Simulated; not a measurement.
# The substitutional impurity W_Al in Al2O3 (R-3c) at charge +1, part 2 of 2

One charge state (+1) of a substitutional impurity in Al2O3 (R-3c), run in a cell of 80 host atoms with 1 Al taken out and 1 W put in.

Plane-wave PAW DFT, PBEsol; relaxation and single points of a defect supercell at fixed charge in a uniform background.

So far: Starting point; Geometry, PBEsol.

## (2) Geometry, PBEsol (continued)

Level of this step: plane-wave PAW DFT, PBEsol; relaxation of all atoms of a defect supercell at fixed charge in a uniform background; PAW set soft_1.

Relaxation path:

```tsv
step	energy less that of the first step (eV)	largest force component (eV/Å)
1	0.0000	4.1090
2	-2.2079	0.9492
3	-2.8045	0.6899
4	-2.9232	0.1136
5	-2.9196	0.2333
6	-2.9295	0.1376
7	-2.9318	0.1349
8	-2.9327	0.0304
9	-2.9328	0.0253
10	-2.9331	0.0524
11	-2.9335	0.0282
12	-2.9337	0.0091
13	-2.9338	0.0095
```

Relaxation step 5 was tried and not accepted.

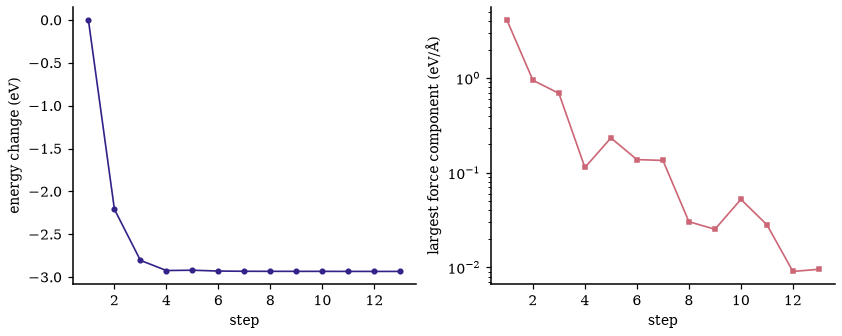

Energy and largest force along the relaxation.

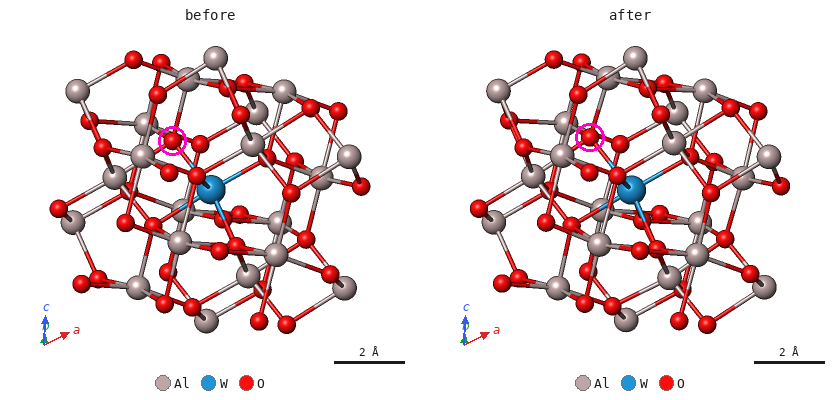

Before and after: the atoms that start within 5 Å of the centre. O20, which moves most, is ringed if it is among them.

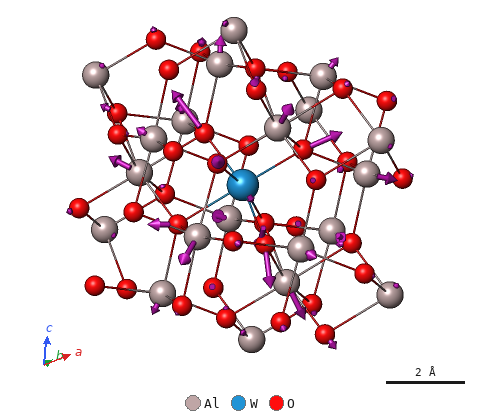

Displacements in the relaxation from the typed sites near the centre, exaggerated, the mean shift taken out; the longest in the cell stands for 0.13 Å.

The atoms that moved most (Å, from the sites as typed, ahead of the random displacement, the mean shift of all atoms taken out):

```tsv
atom	dx	dy	dz	length
O20	-0.062	-0.105	0.053	0.133
Al1	0.012	0.010	-0.109	0.110
O26	-0.079	0.068	0.032	0.109
O47	0.006	0.078	-0.068	0.104
O49	0.087	0.005	0.041	0.096
Al53	0.071	-0.043	-0.009	0.084
Al63	0.006	0.080	-0.016	0.082
Al21	-0.061	-0.002	0.041	0.073
```

The largest force component ends at 0.0095 eV/Å, within the tolerance of 0.02 eV/Å. The energy fell by 2.93 eV, counted from the randomly displaced start.

Neighbours of W2 at the end:

```tsv
atom	distance (Å)
O26	1.944
O49	1.959
O20	2.010
O25	2.026
O18	2.045
O47	2.058
Al1	2.765
Al63	2.859
Al33	2.877
Al53	2.893
```

## (3) Single point on the relaxed structure

The relaxed structure is kept and the sampling changed to a 2×2×2 shifted mesh. This run also reports how far each state near the gap is spread, and the spin density at the nuclei.

The sampling is now a 2×2×2 shifted mesh.

qp1_M2.point/input.yaml reads:

```yaml
crystal:
  checkpoint: "../qp1_M2.relax.run"
  host: checkpoint
total_charge: 1
basis:
  ecutwfc: 420
  xc_grid: 2
hamiltonian:
  xc: pbesol
  pseudopotentials: { kind: paw, paw: { folder: soft_1 }, xc_functional: pbe }
kpoints:
  mp_grid: { grid: [2, 2, 2], shift: [0.5, 0.5, 0.5] }
magnetization:
  spin_polarized: true
  initial_magnetization: 2
  spin_locking: { lock_magnetization: hard }
scf:
  occupations: { method: fermi_dirac, width: 0.01 }
  max_iter: 60
output:
  forces: true
  eigenvalues: true
  charged_corrections:
    epsilon: [3.29, 3.29, 3.26]
    static_epsilon: [9.66, 9.66, 11.75]
    defect_position: [0.426023, 0.426023, 0.426023]
  eigenstates: { localisation: true }
  populations: true
  efg: {}
checkpoint:
  read: "../qp1_M2.relax.run"
  write: "../qp1_M2.point.run"
  compress: false
  write_wavefunctions: false
  write_every: 100000
```

On the command line:

```
dft run input.yaml --threads 4 --pin off --max-ram 15073MiB --backend cpu --events-out ev --progress --plain --runs-dir out
```

Numbers of over 12 decimals in the logs are rounded to 6 here.

The program printed:

```text
[...]
crystal.checkpoint: the structure is that of <dir>, a `relax` run, at its step 13: its result, under pbesol at a charge of 1 e; 80 atoms read, 1 with a starting moment; crystal.structure_sha256 for this input is
W: output.efg is read without spin–orbit coupling, which moves field gradients at and beside such atoms by some per cent and up to a factor of two; PAW files take it under magnetization.noncollinear and magnetization.spin_orbit
[...]
Crystal: 80 atoms, lattice volume = 684.717 Å³
Basis set: ecut = 420 eV, 13355 PW (Γ), exchange–correlation on 144×144×144 points (8 copies of the dense FFT grid, shifted against one another)
Bands: 278, of which v1, the nominal top of the filled ones, is band 197 counted from 1 (196 counted from 0)
Symmetry: 1 space group operations
[...]
k-points: 4 of 8 (time reversal used)
[...]
Stability of the state it starts from, as read at its close in the collinear treatment: not read negative (Ritz values of 1 − χ₀K, real part plus size of imaginary part, from 0.70 to 0.82, by its mixing steps under no symmetry); [...]
Starting moments: Σ|m| = 2 μB on 1 of 80 sites; this step starts from the density that it was given
[...]
iter 1 solved again at ethr=2.26e-7 eV; its pass at ethr=3.10e-3 eV (dr2=8.91e-4 eV) is discarded
[...]
SCF iter   6: F=-53568.645745 eV  HF=-53568.645745 eV  |F-HF|=2.20e-9  |Δ(HF+E_count)|=   1.45e-7  Δρ=1.30e-6 (↑1.30e-6 ↓8.53e-7)  dr2=1.53e-8  dr2_m=2.10e-9  M=2.000 μB ∫|m|=2.084 μB  ethr=2.54e-11  ⟨swp⟩=8.4  Hψ=10175  notcnv=0
SCF 1 converged in 6 iterations: F = -53568.645745 eV  dr2 = 1.53e-8
[...]
SCF converged after 6 iterations
[...]
Magnetization: 2.0000 μB (198.0000 up, 196.0000 down)
Absolute magnetization: 2.0924 μB (∫|ρ↑−ρ↓|, with the PAW one-centre terms)
[...]
Per-site moments (μB) at R_I (Å): [(0.000321052, 0.750616), (0.795987, 0.802010), (9.18892852442365e-5, 0.766671), [... 77 left out ...]
Free energy (F): -53568.645745 eV
[...]
Internal energy: -53568.645734 eV  (E = F + TS)
E sigma→0 (E₀):  -53568.645739 eV
Entropy (-TS):   -0.000011 eV (-0.000 meV/atom)
Fermi energy:    11.213290 (↑ 11.213290, ↓ 9.873158) eV
[...]
--- Forces (eV/Å), atoms counted from 1 ---
  atom   1  Al    -0.00460031    -0.00791151     0.00268178
  atom   2  W     -0.00213506    -0.04246519    -0.02611960
  [... 15 atoms left out ...]
  atom  18  O      0.00781730     0.00587492    -0.00639097
  [... 1 atom left out ...]
  atom  20  O     -0.00247964     0.02050994     0.00652275
  [... 4 atoms left out ...]
  atom  25  O     -0.00474239     0.01378749    -0.00840802
  atom  26  O     -0.00343578     0.02468810     0.02748822
  [... 6 atoms left out ...]
  atom  33  Al     0.00243857     0.00352439     0.00167971
  [... 13 atoms left out ...]
  atom  47  O     -0.00765391    -0.01207231     0.00622250
  [... 1 atom left out ...]
  atom  49  O      0.01633641    -0.00528081     0.02013913
  [... 3 atoms left out ...]
  atom  53  Al    -0.00433832    -0.00018617     0.00602860
  [... 27 atoms left out ...]
  max |Σ_I F_I| component: 7.22e-6 eV/Å
--- PAW observables at the nuclei: V_zz in 10²¹ V/m², potentials from the cell's mean, atoms counted from 1 ---
  atom   1  Al V_zz =    +1.854164   η = 0.0586   by run symmetry: allowed
            electrostatic potential = -1231.701957 V   contact ρ = 10082.029693 e/Å³   contact ρ_s (e/Å³): all electrons -0.009252, valence -0.008276
  atom   2  W  V_zz =   +31.930905   η = 0.8278   by run symmetry: allowed
[...]
atom  18  O  V_zz =    -4.666686   η = 0.1057   by run symmetry: allowed
[...]
atom  20  O  V_zz =    -3.525936   η = 0.7023   by run symmetry: allowed
[...]
atom  25  O  V_zz =    -4.071409   η = 0.2784   by run symmetry: allowed
[...]
atom  26  O  V_zz =    +2.615910   η = 0.7179   by run symmetry: allowed
[...]
atom  33  Al V_zz =    -0.719813   η = 0.1810   by run symmetry: allowed
[...]
atom  47  O  V_zz =    -4.229514   η = 0.3556   by run symmetry: allowed
[...]
atom  49  O  V_zz =    -4.025679   η = 0.8919   by run symmetry: allowed
[...]
atom  53  Al V_zz =    -0.831374   η = 0.2108   by run symmetry: allowed
[...]
F Makov-Payne    = n/a  (the rows are of the electrons' constant alone; dft place-levels tells what screens the charge)
[...]
--- Band table (eV; the first three rows and the last of 8) ---
[...]
[... further k-points left out ...]
--- Löwdin populations: 80 sites ---
  site symbol       q [e]    m [muB]
     0     Al      1.7508     0.0047
     1      W     12.4871     1.6916
  [... 15 atoms left out ...]
    17      O      6.7015     0.0197
  [... 1 atom left out ...]
    19      O      6.7039     0.0613
  [... 4 atoms left out ...]
    24      O      6.6899     0.0120
    25      O      6.6640     0.0324
  [... 6 atoms left out ...]
    32     Al      1.7604     0.0060
  [... 13 atoms left out ...]
    46      O      6.7061     0.0365
  [... 1 atom left out ...]
    48      O      6.6753     0.0360
  [... 3 atoms left out ...]
    52     Al      1.7565     0.0018
  [... 27 atoms left out ...]
  spilling = 0.007643 (of n_electrons = 394.000000)
```

Wall time 2.5 min (4 threads of Arm Neoverse V1, shared host); peak memory 4.1 GiB; 9.5 min of CPU time.

Under PBEsol at a 2×2×2 shifted mesh the largest force component on this structure is 0.04 eV/Å.

From eigenstates.tsv, first k-point; energies on the run's zero. The participation number counts the atoms that a state is spread over, of 80; bands count from 0.

```tsv
spin	band	energy (eV)	occupation	participation	largest share on	share
down	190	7.592	1.00	34.9	O56	0.07
down	191	7.605	1.00	37.3	O39	0.07
down	192	7.618	1.00	34.7	O36	0.06
down	193	7.629	1.00	35.5	O35	0.06
down	194	7.780	1.00	48.5	O39	0.03
down	195	7.798	1.00	48.1	O37	0.03
down	196	11.954	0.00	2.6	W2	0.61
down	197	12.469	0.00	2.5	W2	0.62
down	198	12.481	0.00	2.5	W2	0.62
down	199	14.226	0.00	78.9	Al1	0.02
down	200	15.698	0.00	77.1	O47	0.02
up	192	7.609	1.00	36.2	O70	0.06
up	193	7.625	1.00	31.7	O35	0.07
up	194	7.775	1.00	48.0	O39	0.03
up	195	7.792	1.00	47.4	O37	0.04
up	196	11.088	1.00	2.6	W2	0.61
up	197	11.110	1.00	2.6	W2	0.61
up	198	11.306	0.00	2.6	W2	0.60
up	199	14.191	0.00	78.4	O47	0.02
up	200	15.519	0.00	4.4	W2	0.44
up	201	15.624	0.00	4.1	W2	0.47
up	202	15.688	0.00	65.5	W2	0.06
```

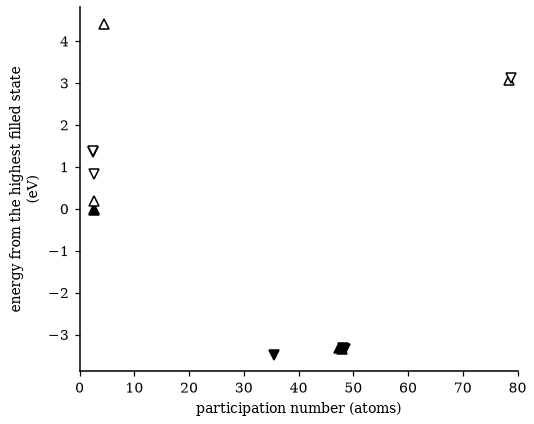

States next to the filling edge at the first k-point: energy against spread. Filled marks are occupied, open marks empty; triangles up and down are the spins.

Under PBEsol at the first k-point of a 2×2×2 shifted mesh, the highest filled state is spin up, spread over 3 of 80 atoms, and the lowest empty one, 0.20 eV above it, is spin up, spread over 3 of 80 atoms.

Löwdin populations of the atoms near the centre, and their excess over far atoms of the same element, which can also hold differences between inequivalent host sites (the log counts sites from 0):

```tsv
atom	distance from the centre (Å)	electrons	excess
W2	0.02	12.487	-
O49	1.95	6.675	-0.095
O26	1.96	6.664	-0.107
O20	2.00	6.704	-0.067
O25	2.03	6.690	-0.081
O18	2.03	6.702	-0.069
O47	2.07	6.706	-0.064
Al1	2.76	1.751	0.014
```

The largest moments in the atoms' spheres: W2 0.80, O20 0.05, O49 0.03, O26 0.03, O47 0.03, O18 0.02 μB.

Contact couplings A = (2/3) μ0 ge μB gN μN ρs / (2S h), for each element's most abundant magnetic isotope:

```tsv
atom	isotope	distance from the centre (Å)	contact spin density (e/Å³)	A (MHz)
W2	183W	0.02	-8.10	-113.2
Al21	27Al	3.30	0.180	15.5
Al54	27Al	3.54	0.138	11.9
Al11	27Al	3.28	0.134	11.6
Al34	27Al	3.55	0.125	10.8
Al33	27Al	2.87	0.123	10.6
Al14	27Al	3.54	0.112	9.7
Al44	27Al	3.54	0.108	9.4
Al41	27Al	3.28	0.0962	8.3
Al63	27Al	2.88	0.0886	7.7
```

## (4) What came out

| Quantity | Value |
| --- | --- |
| charge | +1 |
| total moment | 2.00 μB, locked in the input |
| energy gained in the first finished relaxation of this state as set up | 2.93 eV, from the randomly displaced start |
| largest displacement from the ideal sites | 0.13 Å |
| neighbours of W2 | O 1.94, O 1.96, O 2.01, O 2.03, O 2.04, O 2.06 Å |
| correction by place-levels, image charge and alignment (PBEsol) | 0.57 eV |
| move of W2 off its site | 0.02 Å |
| highest filled state at the first k-point | spin up, spread over 3 of 80 atoms |
| lowest empty state at the first k-point | 0.20 eV above it, spin up, spread over 3 of 80 atoms |
| largest contact hyperfine coupling | -113 MHz (183W, W2) |

What this shows: At charge +1 the cell relaxes by 2.93 eV from its start (a figure that depends in part on that start) in its first finished relaxation; after the last one (PBEsol) atoms stand up to 0.13 Å from the ideal sites; at the first k-point the highest filled state is spread over 3 of 80 atoms and the lowest empty one lies 0.20 eV above it. place-levels (PBEsol) holds charge +1 at 2 μB (lowest) and 0 μB (0.61 eV over the lowest), and puts (+2/+1) at 2.40 eV and (+1/0) at 3.42 eV above the valence top, with a gap of 6.04 eV. The energy fell by 2.934 eV from the randomly displaced start; against the sites as typed, O20 ends farthest off, by 0.13 Å, once the mean shift is taken out. Against a neutral run at the same places, place-levels reads the difference in charge as narrow (1.01 Å where it is widest against the cell, wide from 1.36 Å); the carrier so read can be that of either run. What this leaves open: PBEsol makes the gap too small and tends to spread out bound carriers; spin–orbit coupling, which can matter with heavy atoms, is left out.

[Logs are printed without paths, hosts, clocks, repeated set-up lines and the standing remarks that a program may print on its own settings, such as how far it seeks lower states.]

[Hosts, paths, dates, database ids (printed as entryN), source tags and the programs' standing remarks are cut or masked in the printed files.]

[A defect's name tells the site on which it was built; relaxed atoms can leave that site.]

[For some hosts the program warned that the k-mesh of the response run may be too coarse for force constants and the static dielectric constant; such warnings are not shown here.]
